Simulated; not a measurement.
# AgI: infrared and Raman lines

AgI, cubic, space group F4̄3m (No. 216), with a = 6.343 Å. The modes were computed with LDA by linear response (a plane-wave cutoff of 1170 eV and 8 × 8 × 8 k-points), at the computed lattice constants. Each line is drawn with a width of 4 cm⁻¹, chosen for the plot; the lines are those of transverse modes, and the longitudinal ones of polar modes lie higher.

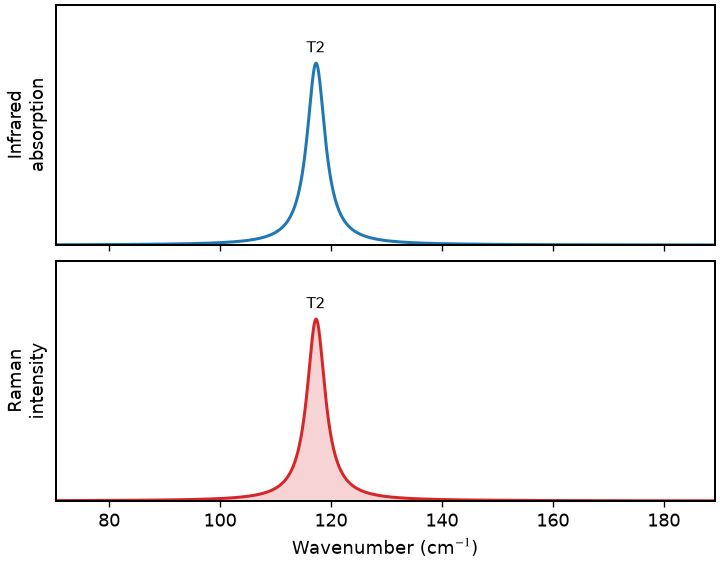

With two atoms in the primitive cell there are 3 optical modes. The two transverse ones lie at 117.3 cm⁻¹; the longitudinal one is lifted by its electric field. The crystal lacks a centre of inversion, which lets a mode appear in both spectra: 117 cm⁻¹. The vibrations raise the dielectric constant from 5.94 (electrons alone) to 7.27. By the Lyddane–Sachs–Teller relation the longitudinal partner of the single infrared mode then lies at 130 cm⁻¹.

Cost of the run (DFPT phonons and Raman tensors, LDA, AgI, 2 atoms, k-mesh 8×8×8, cutoff 1170.1 eV): 1.8 min of wall time on 4 threads of AMD EPYC 9R45 (Zen 5), shared host.
